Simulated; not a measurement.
## SbAs: single-point calculation

- system: SbAs (R-3m, 2 atoms in the cell)
- method: DFT r2SCAN, scalar-relativistic, plane waves, PAW, no spin polarisation

The structure derives from an entry of the Crystallography Open Database. It belongs to a series of runs on one base structure; here: strain +0.000 along x and y, -0.015 along z, atoms carried along. Figures and captions count atoms from 1; the log counts them from 0 in places.

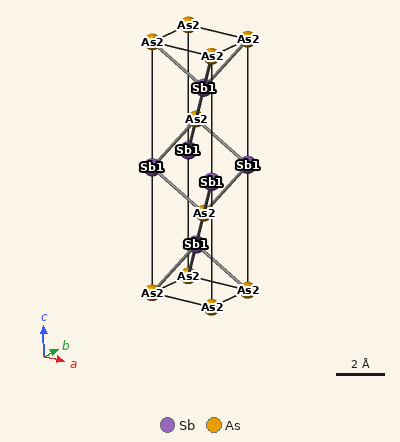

Figure 1. The structure as given in the input (ball-and-stick view of the cell 3 times as large as that of the calculation, set on its symmetry axes, seen slightly off an axis; atoms are numbered from 1 in the order of the input). An atom can appear more than once, as a periodic image.

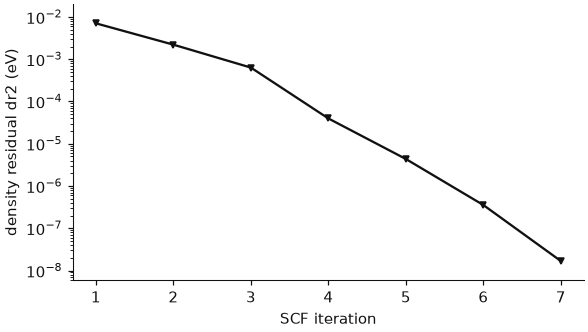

Figure 2. Convergence of the self-consistent field: density residual dr2 against the SCF iteration. The residual falls at every step.

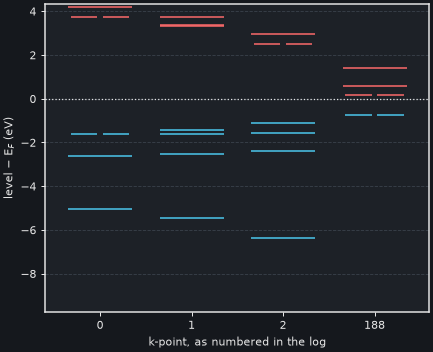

Figure 3. Kohn–Sham levels near the Fermi level (dotted) at the few k-points that the log prints; levels within 0.02 eV of each other stand side by side. The system is metallic on the full mesh.

The input and output of the run follow.

**Input**
```yaml
crystal:
  lattice:
    - [2.0127488605, 1.1620610964, 3.55814505]
    - [-2.0127488605, 1.1620610964, 3.55814505]
    - [0.0, -2.3241221929, 3.55814505]
  atoms:
    - { symbol: Sb, position: [0.5, 0.5, 0.5] }
    - { symbol: As, position: [0.0, 0.0, 0.0] }
basis:
  ecutwfc: 500
kpoints:
  mp_grid: { grid: [12, 12, 12] }
hamiltonian:
  xc: r2scan
scf:
  occupations: { method: gaussian, width: 0.15 }
output:
  forces: true
  stress: true
  eigenvalues: true
```

Run as:
```bash
dft run input.yaml --threads 1 --pin off --max-ram 2560MiB --backend cpu --events-out ev --progress --plain --runs-dir out
```

**Output**
```
Engine: dft, aarch64-unknown-linux-gnu
Pseudopotentials: kind: paw
Pseudopotential: Sb, paw, valence charge 15, recommended cutoff 500 eV (meta_gga), Sb.paw
Pseudopotential: As, paw, valence charge 15, recommended cutoff 500 eV (meta_gga), As.paw
Functional definition: r2SCAN
  parameter k0 = 0.174
  parameter k1 = 0.065
  parameter a1 = 4.9479
  exchange = r2scan_x(k0 = k0, k1 = k1, a1 = a1)
  correlation = r2scan_c
Crystal: 2 atoms, lattice volume = 49.934 Å³
Basis set: ecut = 500 eV, 1297 PW (Γ), exchange–correlation on 128×128×128 points (64 copies of the dense FFT grid, shifted against one another)
Bands: 19, of which v1, the nominal top of the filled ones, is band 15 counted from 1 (14 counted from 0)
Symmetry: 12 space group operations
Space group: R-3m (ITA 166), of the structure as read, at distance tolerance 3.7e-5 Å
k-points: 189 of 1728
Non-local potential: Sb, projectors of the file, l = 0: 2, l = 1: 2, l = 2: 2, l = 3: 2
Non-local potential: As, projectors of the file, l = 0: 2, l = 1: 2, l = 2: 3, l = 3: 1
PAW form: soft (Blöchl's): semilocal exchange-correlation on the pseudo side does not see the compensation charge
PAW frozen core: Sb, regenerated for the run's functional (the file was generated under x = pbe(κ = 0.804, μ = 0.2195149727645171), c = pbe(β = 0.06672455060314922))
PAW frozen core: As, regenerated for the run's functional (the file was generated under x = pbe(κ = 0.804, μ = 0.2195149727645171), c = pbe(β = 0.06672455060314922))
PAW one-centre angular grid: Sb, 590 points (default); XC on 160 Gauss nodes
PAW one-centre angular grid: As, 590 points (default); XC on 160 Gauss nodes
Initial density: superposition of atomic densities (neutral atoms: chi_scale 0, normalization atom), corrected by the library's trained network
Initial wavefunctions: pseudopotential atomic-orbital guess
Functional: x = r2scan, c = r2scan; τ floored in thin density (d = 2e-4 eV/Å³)
SCF iter   1: F=—  HF=-11363.498325 eV  |F-HF|=—  |Δ(HF+E_count)|=         —  Δρ=4.28e-3  dr2=7.07e-3  dr2_τ=1.04e-3  ethr=1.77e-3  ⟨swp⟩=5.4  Hψ=17237  notcnv=0
preconditioner: auto → Kerker (q_TF=auto, 2.506 Å⁻¹)  [metal: Δε(μ)=0.029 eV  Ē_g=9.816 eV  σ=0.150 eV  W_gap=0.11  n_scr=14 (ndim 8)  ℏωp=16.6 eV  f_vac=0.001  D(μ)=0.87/eV (n_scr^D=2)]
SCF iter   2: F=—  HF=-11363.510586 eV  |F-HF|=—  |Δ(HF+E_count)|=   1.23e-2  Δρ=2.46e-3  dr2=2.21e-3  dr2_τ=2.78e-5  ethr=2.36e-5  ⟨swp⟩=2.0  Hψ=8076  notcnv=0
SCF iter   3: F=—  HF=-11363.510825 eV  |F-HF|=—  |Δ(HF+E_count)|=   2.38e-4  Δρ=1.22e-3  dr2=6.34e-4  dr2_τ=8.42e-6  ethr=7.37e-6  ⟨swp⟩=1.0  Hψ=3591  notcnv=0
SCF iter   4: F=—  HF=-11363.510930 eV  |F-HF|=—  |Δ(HF+E_count)|=   1.06e-4  Δρ=2.51e-4  dr2=3.97e-5  dr2_τ=3.19e-7  ethr=2.11e-6  ⟨swp⟩=2.0  Hψ=4136  notcnv=0
SCF iter   5: F=—  HF=-11363.510937 eV  |F-HF|=—  |Δ(HF+E_count)|=   6.98e-6  Δρ=7.58e-5  dr2=4.36e-6  dr2_τ=6.70e-8  ethr=1.32e-7  ⟨swp⟩=1.9  Hψ=3958  notcnv=0
SCF iter   6: F=—  HF=-11363.510938 eV  |F-HF|=—  |Δ(HF+E_count)|=   3.65e-7  Δρ=2.37e-5  dr2=3.55e-7  dr2_τ=2.94e-9  ethr=1.45e-8  ⟨swp⟩=2.0  Hψ=4465  notcnv=0
SCF iter   7: F=-11363.510938 eV  HF=-11363.510938 eV  |F-HF|=3.57e-9  |Δ(HF+E_count)|=   1.65e-8  Δρ=6.87e-6  dr2=1.68e-8  dr2_τ=8.91e-10  ethr=3.33e-10  ⟨swp⟩=5.2  Hψ=14869  notcnv=0
SCF 1 converged in 7 iterations: F = -11363.510938 eV  dr2 = 1.68e-8
  greatest PAW one-centre occupation: 0.999 electrons in one spin orbital (limit 2), on the As atom at site 1 (counted from 0), in its partial waves of l = 2
SCF converged after 7 iterations
Free energy (F): -11363.510938 eV
Harris-Foulkes:  -11363.510938 eV  (|F-HF|=3.57e-9)
Internal energy: -11363.501024 eV  (E = F + TS)
E sigma→0 (E₀):  -11363.505981 eV
Entropy (-TS):   -0.009913 eV (-4.957 meV/atom)
Fermi energy:    10.487992 eV
--- Per-component energies (eV) ---
  E_band       = -410.872438
  E_kinetic    = 307.676175
  E_local      = -3181.557511  (includes V_loc(G=0)·N_el)
  E_nonlocal   = -307.661528
  E_hartree    = 1615.394254
  E_xc         = -201.048371
  E_vxc        = -186.605514  (∫ρ·V_xc dr)
  E_paw        = -6448.609498  (= ΣΔE_a)
  E_vpaw       = -284.885050  (= ΣTr[D̂ρ^β])
  E_aug_tail   = -0.000006  (compensation charges beyond the density's cutoff)
  E_vtau       = 11.375461  (kinetic-family band-sum trace: ∫τ·v_τ [+ j·A + Jᵃ·Aᵃ] dr)
  E_ewald      = -3146.743168
  E_core_change = -0.951371  (= ΣΔE_core)
  E_smearing   = -0.009913  (= −TS)
  E_closure    = 0.000000  (closes the sum)
  Σ components = -11363.510938   (vs F -11363.510938, Δ=0.00e0)
--- Forces (eV/Å), atoms counted from 1 ---
  atom   1  Sb    -0.00000000     0.00000000     0.00000000
  atom   2  As     0.00000000     0.00000000    -0.00000000
  max |Σ_I F_I| component: 8.41e-30 eV/Å
--- Stress (GPa, compression-positive) ---
       -0.426351       0.000000      -0.000000
        0.000000      -0.426351       0.000000
       -0.000000       0.000000      -4.032527
  P = ⅓ Tr σ = -1.6284 GPa (-16.284 kbar)
--- Band table (eV; the first three rows and the last of 189) ---
  k-point 0: bands = ["-26.0178", "-26.0175", "-26.0175", "-25.9978", "-25.9978", "-19.6765", "-19.6728", "-19.6728", "-19.6715", "-19.6715", "-3.6697", "5.4446", "7.8531", "8.8937", "8.8937", "14.2397", "14.2397", "14.6766", "15.6775"]
  k-point 1: bands = ["-26.0177", "-26.0175", "-26.0175", "-25.9978", "-25.9977", "-19.6761", "-19.6731", "-19.6727", "-19.6715", "-19.6713", "-3.5812", "5.0476", "7.9406", "8.8951", "9.0378", "13.8299", "13.8669", "14.2342", "15.9081"]
  k-point 2: bands = ["-26.0176", "-26.0174", "-26.0173", "-25.9977", "-25.9974", "-19.6758", "-19.6734", "-19.6732", "-19.6715", "-19.6697", "-3.3172", "4.1245", "8.0803", "8.9122", "9.3668", "12.9678", "12.9716", "13.4372", "16.3491"]
  k-point 188: bands = ["-26.0173", "-26.0164", "-26.0164", "-25.9975", "-25.9975", "-19.6770", "-19.6770", "-19.6742", "-19.6674", "-19.6674", "-1.3747", "-0.2293", "9.7546", "9.7546", "10.6728", "10.6728", "11.0775", "11.9017", "19.8048"]
```

**Key numbers**

| quantity | value |
| --- | --- |
| outcome | converged |
| space group (tolerance 0.01 Å) | R-3m (166) |
| electrons treated | 30 |
| free energy | −11363.5109 eV |
| Fermi energy | 10.488 eV |
| gap on the k-point mesh | none (metallic) |
| pressure | −1.63 GPa |
| largest force (length of the vector) | under 0.001 eV/Å |
| hardware | 1 thread of Arm Neoverse V1, 24 GiB of memory available, shared host |
| wall time | 24 s |
| peak memory | 0.59 GiB |
